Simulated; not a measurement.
## Run report: WO$_{3}$, single-point calculation

The run: single-point calculation of WO$_{3}$ (Pm-3m, 12 atoms in the cell). Method and program: DFT PBE, scalar-relativistic, plane waves, PAW, no spin polarisation.

The structure derives from a Materials Project entry. It belongs to a series of runs on one base structure; here: bulk in the cell of the (1 1 1) plane. Figures and captions count atoms from 1; the log counts them from 0 in places.

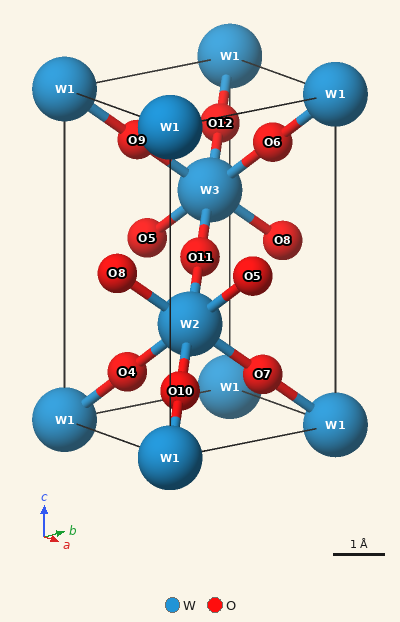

*The structure as given in the input (ball-and-stick view of the cell of the calculation, seen slightly off an axis; atoms are numbered from 1 in the order of the input). An atom can appear more than once, as a periodic image.*

The input
```yaml
crystal:
  lattice:
    - [5.4109662586, 0.0, 0.0]
    - [-2.7054831293, 4.686034239, 0.0]
    - [0.0, 0.0, 6.6270531745]
  atoms:
    - { symbol: W, position: [0.0, 0.0, 0.0] }
    - { symbol: W, position: [0.6666666667, 0.3333333333, 0.3333333333] }
    - { symbol: W, position: [0.3333333333, 0.6666666667, 0.6666666667] }
    - { symbol: O, position: [0.3333333333, 0.1666666667, 0.1666666667] }
    - { symbol: O, position: [1.0, 0.5, 0.5] }
    - { symbol: O, position: [0.6666666667, 0.8333333333, 0.8333333333] }
    - { symbol: O, position: [0.8333333333, 0.6666666667, 0.1666666667] }
    - { symbol: O, position: [0.5, 1.0, 0.5] }
    - { symbol: O, position: [0.1666666667, 0.3333333333, 0.8333333333] }
    - { symbol: O, position: [0.8333333333, 0.1666666667, 0.1666666667] }
    - { symbol: O, position: [0.5, 0.5, 0.5] }
    - { symbol: O, position: [0.1666666667, 0.8333333333, 0.8333333333] }
basis:
  ecutwfc: 420
kpoints:
  mp_grid: { grid: [6, 6, 4] }
hamiltonian:
  xc: pbe
scf:
  occupations: { method: gaussian, width: 0.05 }
output:
  forces: true
  stress: true
  eigenvalues: true
```

Machine: 4 threads of Intel Xeon @ 2.50GHz (Skylake/Cascade Lake), 189 GiB of memory available, shared host.

Launched with:
```bash
dft run input.yaml --threads 4 --pin off --max-ram 11264MiB --backend cpu --events-out ev --progress --plain --runs-dir out
```

What the program printed
```
Engine: dft, x86_64-unknown-linux-gnu
Pseudopotentials: kind: paw
Pseudopotential: W, paw, valence charge 14, recommended cutoff 420 eV (normal), W.paw
Pseudopotential: O, paw, valence charge 6, recommended cutoff 420 eV (normal), O.paw
Functional definition: PBE
  parameter kappa = 0.804
  parameter beta = 0.06672455060314922
  exchange = pbe_x(kappa = kappa, mu = beta*pi^2/3)
  correlation = pbe_c(beta = beta)
Crystal: 12 atoms, lattice volume = 168.035 Å³
Basis set: ecut = 420 eV, 3221 PW (Γ), exchange–correlation on 80×80×90 points (8 copies of the dense FFT grid, shifted against one another)
Bands: 60, of which v1, the nominal top of the filled ones, is band 48 counted from 1 (47 counted from 0)
Symmetry: 36 space group operations
Space group: Pm-3m (ITA 221), of the structure as read, at distance tolerance 5.5e-5 Å
k-points: 24 of 144
Non-local potential: W, projectors of the file, l = 0: 3, l = 1: 2, l = 2: 2, l = 3: 1
Non-local potential: O, projectors of the file, l = 0: 2, l = 1: 2, l = 2: 1
PAW form: soft (Blöchl's): semilocal exchange-correlation on the pseudo side does not see the compensation charge
PAW one-centre angular grid: W, 590 points (default); XC on 64 Gauss nodes
PAW one-centre angular grid: O, 110 points (default); XC on 64 Gauss nodes
Initial density: superposition of atomic densities (neutral atoms: chi_scale 0, normalization atom), corrected by the library's trained network
Initial wavefunctions: pseudopotential atomic-orbital guess
Functional: x = pbe(κ = 0.804, μ = 0.2195149727645171), c = pbe(β = 0.06672455060314922)
SCF iter   1: F=—  HF=-36264.793238 eV  |F-HF|=—  |Δ(HF+E_count)|=         —  Δρ=3.21e-3  dr2=3.41e-3  ethr=1.77e-3  ⟨swp⟩=5.8  Hψ=5500  notcnv=0  defer=15
preconditioner: auto → Resta (q_TF=auto, 2.485 Å⁻¹)  ε∞=5.8  [insulator: Δε(μ)=0.639 eV  Ē_g=11.061 eV  σ=0.050 eV  W_gap=1.00  n_scr=40 (ndim 8)  ℏωp=24.3 eV  f_vac=0.203  D(μ)=0.00/eV (n_scr^D=0)  ε∞_Penn≈5.8]
SCF iter   2: F=—  HF=-36264.793005 eV  |F-HF|=—  |Δ(HF+E_count)|=   2.33e-4  Δρ=1.72e-3  dr2=1.00e-3  ethr=3.55e-6  ⟨swp⟩=2.0  Hψ=2793  notcnv=0  defer=34
SCF iter   3: F=—  HF=-36264.792948 eV  |F-HF|=—  |Δ(HF+E_count)|=   5.77e-5  Δρ=7.29e-4  dr2=7.58e-4  ethr=1.04e-6  ⟨swp⟩=2.0  Hψ=2208  notcnv=0
automatic band count: iteration 3 solves 57 bands in place of 60: the levels show a gap, and the empty bands left out lie too high to hold charge; the band table lists the bands solved (type scf.n_extra_bands for more)
SCF iter   4: F=—  HF=-36264.792785 eV  |F-HF|=—  |Δ(HF+E_count)|=   1.63e-4  Δρ=1.00e-4  dr2=7.81e-6  ethr=7.89e-7  ⟨swp⟩=2.5  Hψ=2181  notcnv=0
SCF iter   5: F=—  HF=-36264.793072 eV  |F-HF|=—  |Δ(HF+E_count)|=   2.87e-4  Δρ=3.61e-5  dr2=1.54e-6  ethr=8.14e-9  ⟨swp⟩=2.2  Hψ=2144  notcnv=0
SCF iter   6: F=—  HF=-36264.793072 eV  |F-HF|=—  |Δ(HF+E_count)|=   8.56e-7  Δρ=1.03e-5  dr2=1.63e-7  ethr=1.60e-9  ⟨swp⟩=2.0  Hψ=2208  notcnv=0
SCF iter   7: F=-36264.793072 eV  HF=-36264.793072 eV  |F-HF|=1.87e-8  |Δ(HF+E_count)|=   1.10e-8  Δρ=4.82e-6  dr2=2.81e-8  ethr=1.04e-10  ⟨swp⟩=5.5  Hψ=4912  notcnv=0
SCF 1 converged in 7 iterations: F = -36264.793072 eV  dr2 = 2.81e-8
  greatest PAW one-centre occupation: 1.000 electrons in one spin orbital (limit 2), on the W atom at site 2 (counted from 0), in its partial waves of l = 0
```

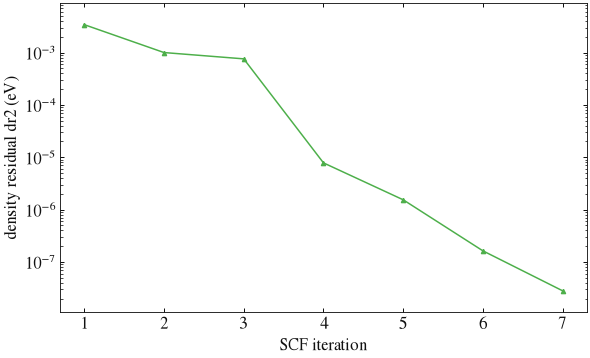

*Convergence of the self-consistent field: density residual dr2 against the SCF iteration.*

The residual falls at every step.

```
SCF converged after 7 iterations
Free energy (F): -36264.793072 eV
Harris-Foulkes:  -36264.793072 eV  (|F-HF|=1.87e-8)
Internal energy: -36264.793072 eV  (E = F + TS)
E sigma→0 (E₀):  -36264.793072 eV
Fermi energy:    6.184362 eV
--- Per-component energies (eV) ---
  E_band       = -1068.069377
  E_kinetic    = 2906.103913
  E_local      = -8203.627651  (includes V_loc(G=0)·N_el)
  E_nonlocal   = 422.180229
  E_hartree    = 3023.495971
  E_xc         = -1454.643446
  E_vxc        = -1549.362417  (∫ρ·V_xc dr)
  E_paw        = -27105.819614  (= ΣΔE_a)
  E_vpaw       = -690.392871  (= ΣTr[D̂ρ^β])
  E_aug_tail   = 0.022092  (compensation charges beyond the density's cutoff)
  E_ewald      = -5852.504567
  E_smearing   = -0.000000  (= −TS)
  E_closure    = -0.000000  (closes the sum)
  Σ components = -36264.793072   (vs F -36264.793072, Δ=0.00e0)
--- Forces (eV/Å), atoms counted from 1 ---
  atom   1  W      0.00000000     0.00000000     0.00000000
  atom   2  W     -0.00000000     0.00000000     0.00000000
  atom   3  W      0.00000000     0.00000000     0.00000000
  atom   4  O     -0.00000000     0.00000000     0.00000000
  atom   5  O     -0.00000000     0.00000000     0.00000000
  atom   6  O     -0.00000000     0.00000000     0.00000000
  atom   7  O      0.00000000    -0.00000000    -0.00000000
  atom   8  O      0.00000000    -0.00000000     0.00000000
  atom   9  O      0.00000000     0.00000000    -0.00000000
  atom  10  O      0.00000000     0.00000000     0.00000000
  atom  11  O      0.00000000     0.00000000     0.00000000
  atom  12  O     -0.00000000    -0.00000000    -0.00000000
  max |Σ_I F_I| component: 1.13e-25 eV/Å
--- Stress (GPa, compression-positive) ---
        0.009698      -0.000000       0.000000
       -0.000000       0.009698       0.000000
        0.000000       0.000000      -0.005383
  P = ⅓ Tr σ = 0.0047 GPa (0.047 kbar)
--- Band table (eV; the first three rows and the last of 24) ---
  k-point 0: bands = ["-68.9658", "-68.9654", "-68.9654", "-33.1978", "-33.1978", "-33.1975", "-33.1975", "-33.1975", "-33.1975", "-33.1516", "-33.1515", "-33.1515", "-12.4876", "-11.7055", "-11.7055", "-11.0678", "-11.0678", "-10.8303", "-10.8303", "-10.8303", "-10.8303", "-0.1890", "-0.1890", "-0.1890", "-0.1890", "0.3612", "0.3612", "1.1513", "1.1513", "1.2231", "1.2231", "1.2231", "1.2231", "2.7987", "2.7987", "2.7988", "4.7317", "4.7317", "4.7317", "4.8442", "4.8443", "4.8443", "5.3925", "5.3925", "5.3925", "5.3925", "5.5599", "5.5599", "6.4984", "6.4984", "6.4984", "10.1448", "10.1448", "10.3422", "10.3422", "10.3422", "10.3422"]
  k-point 1: bands = ["-68.9658", "-68.9655", "-68.9653", "-33.2087", "-33.2086", "-33.2086", "-33.1828", "-33.1823", "-33.1823", "-33.1559", "-33.1558", "-33.1558", "-12.3764", "-11.6367", "-11.6367", "-11.5910", "-11.1513", "-11.1513", "-10.6378", "-10.5696", "-10.5696", "-0.8997", "-0.8997", "-0.3610", "0.7326", "0.7610", "0.7610", "0.8079", "0.8079", "1.1800", "1.9742", "1.9742", "1.9826", "2.5367", "2.5702", "2.5702", "4.0849", "4.0849", "4.2308", "4.6874", "4.6874", "4.7990", "4.9842", "4.9842", "5.2678", "5.7358", "5.7358", "5.7849", "7.0718", "7.1735", "7.1735", "9.1266", "9.3957", "9.3957", "10.9401", "11.0072", "11.0072"]
  k-point 2: bands = ["-68.9657", "-68.9657", "-68.9652", "-33.2127", "-33.2126", "-33.2126", "-33.1674", "-33.1674", "-33.1670", "-33.1670", "-33.1670", "-33.1670", "-12.0597", "-12.0597", "-11.4408", "-11.4408", "-11.4408", "-11.4408", "-10.4675", "-10.4675", "-10.4675", "-1.1578", "-1.1578", "-0.6451", "0.6048", "0.6048", "0.6048", "1.8388", "1.8388", "1.8388", "1.8388", "1.9183", "1.9183", "2.9776", "2.9776", "2.9776", "2.9776", "3.1213", "3.1213", "4.6898", "4.6898", "4.6898", "4.6898", "4.9920", "4.9920", "5.8699", "5.8699", "5.8699", "8.0667", "8.0667", "8.2939", "8.2939", "8.2939", "8.2939", "11.2520", "11.2520", "11.2520"]
  k-point 23: bands = ["-68.9655", "-68.9655", "-68.9655", "-33.2182", "-33.2182", "-33.2182", "-33.1646", "-33.1646", "-33.1646", "-33.1644", "-33.1644", "-33.1644", "-11.8351", "-11.8351", "-11.8351", "-11.4238", "-11.4238", "-11.4238", "-10.5180", "-10.5180", "-10.5180", "-1.0440", "-1.0440", "-1.0440", "1.5756", "1.5756", "1.5756", "1.7405", "1.7405", "1.7405", "2.0040", "2.0040", "2.0040", "2.1359", "2.1359", "2.1359", "3.0770", "3.0770", "3.0770", "4.5097", "4.5097", "4.5097", "4.7982", "4.7982", "4.7982", "5.0491", "5.0491", "5.0491", "8.2393", "8.2393", "8.2393", "10.0726", "10.0726", "10.0726", "10.1702", "10.1702", "10.1702"]
```

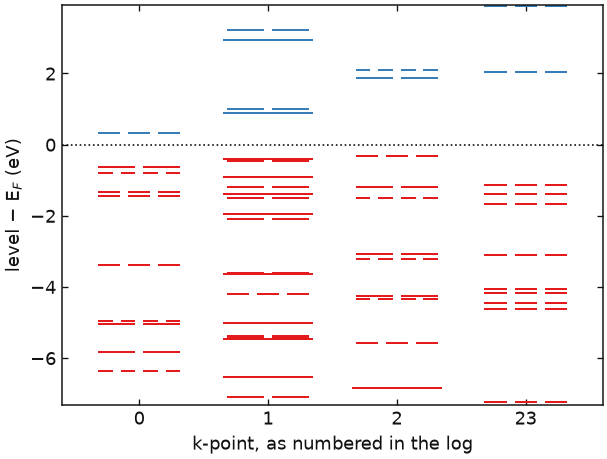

*Kohn–Sham levels near the Fermi level (dotted) at the few k-points that the log prints; levels within 0.02 eV of each other stand side by side.*

Among these points the highest filled and lowest empty levels are 0.63 eV apart, which is the gap on the mesh.

Results in brief

| quantity | value |
| --- | --- |
| outcome | converged |
| space group (tolerance 0.01 Å) | Pm-3m (221) |
| electrons treated | 96 |
| free energy | −36264.7931 eV |
| Fermi energy | 6.184 eV |
| gap on the k-point mesh | 0.63 eV |
| pressure | 0.00 GPa |
| largest force (length of the vector) | under 0.001 eV/Å |
| wall time | 6.4 s (CPU time 22 s) |
| peak memory | 0.65 GiB |

Remarks

Spin–orbit coupling is left out, which matters for W.
